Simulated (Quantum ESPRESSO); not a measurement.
# BP (F-43m): what a setting does to the phonons, part 4 of 4

Which settings are enough for the phonons of BP (F-43m)?

Quantum ESPRESSO 7.5; DFT LDA, scalar-relativistic, plane waves, PseudoDojo norm-conserving pseudopotentials.

So far. Step 18 (Linear response at Γ, k mesh 14×14×14): The highest optical mode without the LO-TO term lies at 821.2 cm⁻¹, +0.0 from the run before. The relaxed cell has a = 4.487 Å (conventional setting).

### Step 19. Ground state, k mesh 16×16×16

Input file scf.in:

```
&CONTROL
  calculation = 'scf'
  prefix      = 'x'
  outdir      = './tmp'
  pseudo_dir  = './pseudo'
  tprnfor     = .true.
  tstress     = .true.
/
&SYSTEM
  ibrav       = 2
  celldm(1)   = 8.47940402
  nat         = 2
  ntyp        = 2
  ecutwfc     = 84.0
  occupations = 'fixed'
  nbnd        = 6
/
&ELECTRONS
  conv_thr         = 1.0d-12
  mixing_beta      = 0.7
  electron_maxstep = 100
/
ATOMIC_SPECIES
 B      10.8100  B.upf
 P      30.9738  P.upf
ATOMIC_POSITIONS crystal
 B      0.000000000   0.000000000   0.000000000
 P      0.250000000   0.250000000   0.250000000
K_POINTS automatic
 16 16 16 0 0 0
```

Run with:

```console
OMP_NUM_THREADS=1 mpirun -n 8 pw.x -nk 8 -in scf.in > scf.out
```

What it wrote:

```text
[banners, grids, parts of the stress and lines that vanish by symmetry left out]
[banner, memory and clock lines left out]
Program PWSCF v.7.5

[...]
kinetic-energy cutoff     =      84.0000  Ry
     charge density cutoff     =     336.0000  Ry
     scf convergence threshold =      1.0E-12
[...]
Exchange-correlation= SLA  PW   NOGX NOGC
                           (   1   4   0   0   0   0   0)
[...]
24 Sym. Ops. (no inversion) found
[...]
number of k points=   145
[...]
End of self-consistent calculation
[...]
highest occupied, lowest unoccupied level (ev):     9.4831   10.6513
!    total energy              =     -19.89214451 Ry
[...]
convergence has been achieved in  10 iterations
[...]
atom    1 type  1   force =     0.00000000    0.00000000    0.00000000
     atom    2 type  2   force =    -0.00000000   -0.00000000   -0.00000000
     Total force =     0.000000     Total SCF correction =     0.000000
[...]
total   stress  (Ry/bohr**3)                   (kbar)     P=       -0.11
[...]
XML data file, charge density, pseudopotentials, collected wavefunctions
```

Run time: 4.6 s. Hardware: 8 MPI ranks of Arm Neoverse V2, shared host; 36 s of CPU time.

### Step 20. Linear response at Γ, k mesh 16×16×16

It starts from a fresh copy of the ground state of step 19.

Input file ph.in:

```
phonons
&INPUTPH
  prefix = 'x'
  outdir = './tmp'
  fildyn = 's.dyn'
  tr2_ph = 1.0d-18
  epsil  = .true.
/
0.000000000000 0.000000000000 0.000000000000
```

Run with:

```console
OMP_NUM_THREADS=1 mpirun -n 8 ph.x -nk 8 -in ph.in > ph.out
```

What it wrote:

```text
[banners, grids, parts of the stress and lines that vanish by symmetry left out]
[banner, memory and clock lines left out]
Program PHONON v.7.5

[...]
Exchange-correlation= PW
                           (   1   4   0   0   0   0   0)
[...]
kinetic-energy cut-off    =      84.0000  Ry
     charge density cut-off    =     336.0000  Ry
     convergence threshold     =      1.0E-18
[...]
Exchange-correlation= PW
                           (   1   4   0   0   0   0   0)
[...]
q = (   0.0000000   0.0000000   0.0000000 )
     25 Sym.Ops. (with q -> -q+G )
     G cutoff =  611.9419  (  15905 G-vectors)     FFT grid: ( 36, 36, 36)
     number of k points=   145
[...]
Mode symmetry, T_d (-43m)  point group:
[...]
Dielectric constant
[...]
End of electric fields calculation
          Dielectric constant in cartesian axis
          (       9.138739750      -0.000000000       0.000000000 )
[...]
Ey  (       -0.00000       -0.64355        0.00000 )
      Ez  (       -0.00000        0.00000       -0.64355 )
           atom    2  P     Mean Z*:        0.64336
      Ex  (        0.64336       -0.00000       -0.00000 )
      Ey  (       -0.00000        0.64336       -0.00000 )
      Ez  (        0.00000       -0.00000        0.64336 )
          Effective charges Sum: Mean:       -0.00019
[...]
Effective charges (d Force / dE) in cartesian axis with asr applied:
           atom    1  B     Mean Z*:       -0.64345
[...]
atom    2  P     Mean Z*:        0.64345
[...]
q = (    0.000000000   0.000000000   0.000000000 )
[...]
freq (    1) =      -0.021215 [THz] =      -0.707666 [cm-1]
     freq (    2) =      -0.021215 [THz] =      -0.707666 [cm-1]
     freq (    3) =      -0.021215 [THz] =      -0.707666 [cm-1]
     freq (    4) =      24.617609 [THz] =     821.155031 [cm-1]
     freq (    5) =      24.617609 [THz] =     821.155031 [cm-1]
     freq (    6) =      24.617609 [THz] =     821.155031 [cm-1]
[...]
Mode symmetry, T_d (-43m)  point group:
     freq (   1-   3) =         -0.7  [cm-1]   --> T_2  G_15 P_4   I+R
     freq (   4-   6) =        821.2  [cm-1]   --> T_2  G_15 P_4   I+R
```

Run time: 49 s. Hardware: 8 MPI ranks.

The highest optical mode without the LO-TO term lies at 821.2 cm⁻¹, +0.0 from the run before.

### Step 21. The series together: k divisions

No sum rule. Series, by row:

| k divisions (longest) | mode 1 (cm⁻¹) | mode 2 (cm⁻¹) | mode 3 (cm⁻¹) | mode 4 (cm⁻¹) | mode 5 (cm⁻¹) | mode 6 (cm⁻¹) | mean ε∞ | pressure (GPa) | CPU time (s) |
| --- | --- | --- | --- | --- | --- | --- | --- | --- | --- |
| 4 | 0.51 | 0.51 | 0.51 | 836.7 | 836.7 | 836.7 | 13.67 | 1.11 | 42.8 |
| 6 | -0.45 | -0.45 | -0.45 | 823.3 | 823.3 | 823.3 | 10.34 | 0.13 | 65 |
| 8 | -0.51 | -0.51 | -0.51 | 821.5 | 821.5 | 821.5 | 9.46 | 0.01 | 107.5 |
| 10 | -0.91 | -0.91 | -0.91 | 821.2 | 821.2 | 821.2 | 9.222 | -0.01 | 150.2 |
| 12 | -0.47 | -0.47 | -0.47 | 821.2 | 821.2 | 821.2 | 9.159 | -0.01 | 215.4 |
| 14 | -0.69 | -0.69 | -0.69 | 821.2 | 821.2 | 821.2 | 9.143 | -0.01 | 301.8 |
| 16 | -0.71 | -0.71 | -0.71 | 821.2 | 821.2 | 821.2 | 9.139 | -0.01 | 428.3 |

Shifts of the modes along the series. Frequency less that of the tightest run, optical mode 1 against k divisions:

| k divisions | frequency less that of the tightest run, optical mode 1 (cm⁻¹) |
| --- | --- |
| 4.00 | 15.6 |
| 6.00 | 2.11 |
| 8.00 | 0.3 |
| 10.00 | 0.04 |
| 12.00 | 0 |
| 14.00 | 0 |
| 16.00 | 0 |

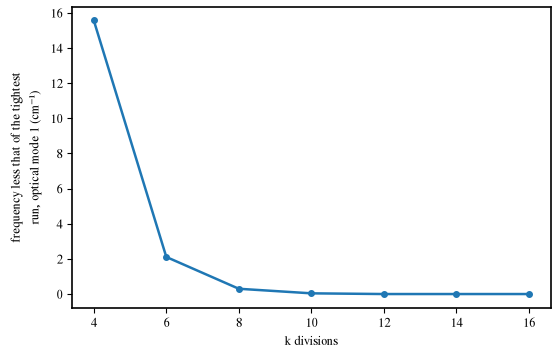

Frequency less that of the tightest run, optical mode 1, plotted against k divisions.

The optical modes lie up to 15.6 cm⁻¹ from the reference run of the series, and 0.00 cm⁻¹ in the run next to it. These are the frequencies of ph.x before the sum rule.

### Step 22. Summary of results

```json
{"space group after relaxation": "F-43m", "volume per atom": "11.3 Å³", "gap on the k-mesh": "1.16 eV", "highest optical zone-centre mode (no LO-TO term)": "821.2 cm⁻¹", "highest mode moved by the LO-TO term": "828.6 cm⁻¹", "mean high-frequency dielectric constant": "9.16", "largest Born charge in size (third of the trace)": "0.645 e", "mean static dielectric constant": "9.33", "imaginary optical modes at the zone centre (no q mesh in this session)": "none", "shift between the two tightest values of k divisions": "0 cm⁻¹"}
```

The step to the tightest k divisions moves no mode (acoustic ones at Γ apart) by more than 0.05 cm⁻¹, and from k divisions 8 on these modes hold within 1 cm⁻¹ of the tightest run. Over the series in k divisions the highest listed mode runs from 821.2 to 836.7 cm⁻¹ and the CPU time spans a factor of 10. At the LDA level the optical modes of BP (F-43m) at the zone centre (no LO-TO term) lie at 821 cm⁻¹. Along the directions run, the highest mode that the macroscopic field moves lies at 829 cm⁻¹. Lattice motion raises the mean dielectric constant from 9.159 to 9.326. The Lyddane-Sachs-Teller relation holds: (ωLO/ωTO)² is 1.02 and ε₀/ε∞ is 1.02. These are harmonic frequencies at zero temperature: anharmonic shifts and linewidths and thermal expansion are left out.

Computed beside measured:

```
                                      quantity  measured  LDA PseudoDojo norm-conserving, Quantum ESPRESSO
                        lattice constant a (Å)    4.5383                                    4.487 (-1.1 %)
Raman mode, TO at Gamma (T2), ambient … (cm⁻¹)       794                                      821 (+3.4 %)
```

Measured values from arxiv:1906.04101 (2019) and arxiv:1505.05714 (2015).

**Verdict.** The lattice constant a is off by -1.1 %: fair agreement. The Raman mode is off by +3.4 %: fair agreement. The grades are ours: good and fair within 0.7 and 1.5 % for the lattice constant a and 3 and 7 % for the Raman mode. Zero-point motion and thermal expansion (measured at up to 300 K) are not in the computed lattice constants and Raman mode.

[Host names and launcher messages were left out of these logs when they were recorded.]

[Logs are printed without paths, hosts, clocks, repeated set-up lines and the standing remarks that a program may print on its own settings, such as how far it seeks lower states.]

[Hosts, paths, dates, database ids (printed as entryN), source tags and the programs' standing remarks are cut or masked in the printed files.]
